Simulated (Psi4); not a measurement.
# AlCl (SMILES [Al][Cl]): TPSS/def2-TZVP (sweep point 4)

Aim: the vertical ionisation energy of AlCl at TPSS/def2-TZVP (sweep point 4), from 2 runs. Input form: a Python script.

The calculation is run with Psi4 1.11.

4 further runs of the same task are left out: 4 set aside as unsound or not needed.

**What is known from experiment.**

For the free AlCl molecule, ultraviolet absorption in laser-ablated gas cooled by helium puts the A¹Π(v′=0) ← X¹Σ⁺(v=0) Q branch of Al³⁵Cl, a peak of overlapping lines, at 38237.4877 ± 0.0005 cm⁻¹ [1]. Laser-induced fluorescence in a cryogenic buffer-gas beam used the same Q transitions, at a nominal wavelength of 261.5 nm [2]. A Dunham fit to the absorption data, which cover only the 0–0 and 1–1 bands, gives a minimum-to-minimum energy Tₑ of 38253.22 ± 0.02 cm⁻¹ [1]. The Q-branch peak lies about 16 cm⁻¹ below this, chiefly because the zero-point energy is smaller in the A state.

For the A state, the fit gives harmonic frequencies ωₑ of 452.54 ± 0.05 cm⁻¹ (Al³⁵Cl) and 447.19 ± 0.05 cm⁻¹ (Al³⁷Cl) [1]; anharmonicity puts the fundamentals about 11 cm⁻¹ lower. The rotational constants Bₑ are 0.24535 ± 0.00002 and 0.23958 ± 0.00002 cm⁻¹, respectively [1]. The equilibrium bond length is reported as 2.1220 Å [1], but Bₑ implies a bond about 0.002 Å longer, so the third decimal is doubtful.

For the a³Π₁ state, two experimental Tₑ values quoted from earlier work are 24593.84 and 24855.46 cm⁻¹ [1]. Their difference is close to the zero-point energy of the triplet state, so the higher value may refer to its v=0 level, counted from the ground-state minimum, rather than to its own minimum. The same two experiments give a³Π₁–a³Π₀ splittings of 65.84 and 62.36 cm⁻¹, and a³Π₂–a³Π₁ splittings of 64.16 and 64.29 cm⁻¹ [1]; the spread is thus much larger for the lower interval.

Sources

[1] "Spectroscopy on the $A^1\Pi \leftarrow X^1\Sigma^+$ Transition of Buffer-Gas Cooled AlCl" (2021, arXiv:2105.01211)
[2] "Low Duty Cycle Pulsed UV Technique for Spectroscopy of Aluminum Monochloride" (2024, arXiv:2406.03483)

The runs below aren't set against these values.

**1. The structure to begin with**

The species is AlCl (2 atoms), meant as a singlet with charge 0. As SMILES, `[Al][Cl]`. The bond length is the measured one.

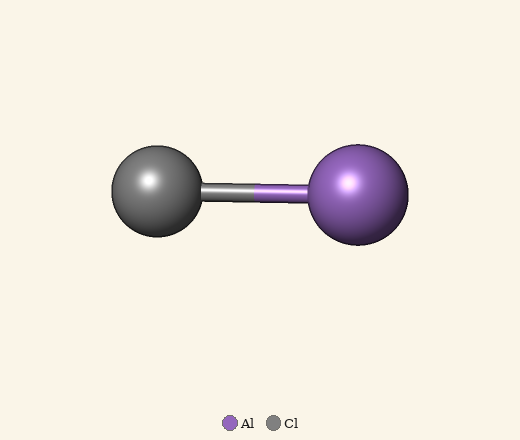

Viewed from a chosen angle; aluminium purple, chlorine grey.

**2. A single-point energy at TPSS/def2-TZVP (sweep point 4)**

Input file job.py:

```python
import psi4

psi4.set_memory(1600000000)
psi4.set_num_threads(1)
psi4.core.set_output_file('output.dat', False)

geom = psi4.geometry("""
0 1
Al     0.000000     0.000000     0.000000
Cl     0.000000     0.000000     2.130113
symmetry c1
""")

options = {'basis': 'def2-TZVP', 'puream': True, 'scf_type': 'pk', 'dft_radial_points': 50, 'dft_spherical_points': 194}
psi4.set_options(options)

energy_value = psi4.energy('TPSS', molecule=geom)
print(f'TPSS energy: {energy_value:.10f} Eh')
```

The run is started by

```sh
$ python job.py
```

output.dat:

```text
[...]
  Running in c1 symmetry.
[...]
  Nuclear repulsion =   54.902328448335837
[...]
  Multiplicity = 1
[...]
  Nalpha       = 15
  Nbeta        = 15
[...]
    Number of basis functions: 74
[...]
   @RKS iter   1:  -702.67510888127754   -2.47295e-01   6.00837e-03 ADIIS/DIIS
[...]
   @RKS iter   8:  -702.73862596584399   -1.77204e-09   1.25810e-07 DIIS
[...]
    Orbital Energies [Eh]
    ---------------------
    Doubly Occupied:
       1A   -100.970987     2A    -55.648659     3A     -9.223380
       4A     -6.996793     5A     -6.995355     6A     -6.995355
       7A     -4.009797     8A     -2.580265     9A     -2.580265
      10A     -2.575308    11A     -0.745933    12A     -0.370163
      13A     -0.296238    14A     -0.296238    15A     -0.224401
[...]
  @RKS Final Energy:  -702.73862596584399
   => Energetics <=
    Nuclear Repulsion Energy =             54.9023284483358367
    One-Electron Energy =               -1082.3200011477101725
    Two-Electron Energy =                 371.6062437679006507
    DFT Exchange-Correlation Energy =     -46.9271970343701881
    Empirical Dispersion Energy =           0.0000000000000000
    VV10 Nonlocal Energy =                  0.0000000000000000
    Total Energy =                       -702.7386259658439940
[...]
 Multipole Moments:
 ------------------------------------------------------------------------------------
     Multipole            Electronic (a.u.)      Nuclear  (a.u.)        Total (a.u.)
 ------------------------------------------------------------------------------------
 L = 1.  Multiply by 2.5417464519 to convert [e a0] to [Debye]
 Dipole X            :          0.0000000            0.0000000            0.0000000
 Dipole Y            :         -0.0000000            0.0000000           -0.0000000
 Dipole Z            :         -0.7522242            0.2658241           -0.4864001
 Magnitude           :                                                    0.4864001
[...]
```

The script printed:

```text
TPSS energy: -702.7386259658 Eh
```

Run time: 4.8 s. Hardware: 1 thread of AMD EPYC 7R43 (Zen 3), shared host; peak memory 0.33 GiB.

**3. The doublet cation**

Input file job.py:

```python
import psi4

psi4.set_memory('1600 MB')
psi4.set_num_threads(1)
psi4.core.set_output_file('output.dat', False)

mol = psi4.geometry("""
1 2
Al     0.000000     0.000000     0.000000
Cl     0.000000     0.000000     2.130113
symmetry c1
""")

psi4.set_options({
    'basis': 'def2-TZVP',
    'reference': 'uks',
    'puream': True,
    'scf_type': 'pk',
    'dft_radial_points': 50,
    'dft_spherical_points': 194,
    'maxiter': 150,
})

energy_value = psi4.energy('TPSS')
print('E =', round(energy_value, 9))
```

The run is started by

```sh
$ python job.py
```

output.dat:

```text
[...]
  Running in c1 symmetry.
[...]
  Nuclear repulsion =   54.902328448335837
[...]
  Multiplicity = 2
[...]
  Nalpha       = 15
  Nbeta        = 14
[...]
    Number of basis functions: 74
[...]
   @UKS iter   1:  -702.34876638104367    7.90471e-02   5.26141e-03 ADIIS/DIIS
[...]
   @UKS iter   9:  -702.40435845034062   -1.50590e-07   7.71715e-07 DIIS
[...]
   @S^2 Observed:                7.525369427E-01
[...]
    Orbital Energies [Eh]
    ---------------------
    Alpha Occupied:
       1A   -101.226801     2A    -55.981563     3A     -9.475664
       4A     -7.254276     5A     -7.245982     6A     -7.245982
       7A     -4.337487     8A     -2.908205     9A     -2.908205
      10A     -2.903526    11A     -0.988870    12A     -0.626381
      13A     -0.525568    14A     -0.525567    15A     -0.509611
    Alpha Virtual:
      16A     -0.336439    17A     -0.336439    18A     -0.238229
      19A     -0.103752    20A     -0.099673    21A     -0.099666
      22A     -0.087421    23A     -0.087420    24A     -0.050337
      25A     -0.025224    26A     -0.025224    27A     -0.001470
[...]
  @UKS Final Energy:  -702.40435845034062
   => Energetics <=
    Nuclear Repulsion Energy =             54.9023284483358367
    One-Electron Energy =               -1074.0887346246431662
    Two-Electron Energy =                 363.4561311581240943
    DFT Exchange-Correlation Energy =     -46.6740834321574098
    Empirical Dispersion Energy =           0.0000000000000000
    VV10 Nonlocal Energy =                  0.0000000000000000
    Total Energy =                       -702.4043584503406237
[...]
 Multipole Moments:
 ------------------------------------------------------------------------------------
     Multipole            Electronic (a.u.)      Nuclear  (a.u.)        Total (a.u.)
 ------------------------------------------------------------------------------------
 L = 1.  Multiply by 2.5417464519 to convert [e a0] to [Debye]
 Dipole X            :          0.0000000            0.0000000            0.0000000
 Dipole Y            :         -0.0000000            0.0000000           -0.0000000
 Dipole Z            :         -2.5689217            0.2658241           -2.3030976
 Magnitude           :                                                    2.3030976
[...]
```

Standard output:

```text
E = -702.40435845
```

It took 6.6 s on 1 thread of AMD EPYC 7R43 (Zen 3), shared host; peak memory 0.34 GiB.

**4. What came out**

At TPSS/def2-TZVP (sweep point 4):

| quantity | value |
| --- | --- |
| singlet AlCl: total energy | -702.73863 Eh |
| singlet AlCl: dipole moment | 1.24 D |
| singlet AlCl: HOMO energy | -6.11 eV |
| singlet AlCl: LUMO energy | -2.28 eV |
| singlet AlCl: HOMO–LUMO gap | 3.83 eV |
| doublet cation: total energy | -702.40436 Eh |
| doublet cation: HOMO energy (highest over α and β) | -13.87 eV |
| doublet cation: LUMO energy (lowest over α and β) | -12.32 eV |
| doublet cation: ⟨S²⟩ | 0.753 |
| vertical ionisation energy (to the doublet cation) | 9.096 eV |

In words: The vertical ionisation energy comes to 9.10 eV (878 kJ/mol). The negative HOMO energy of the first species, 6.11 eV, lies 2.99 eV below that difference.
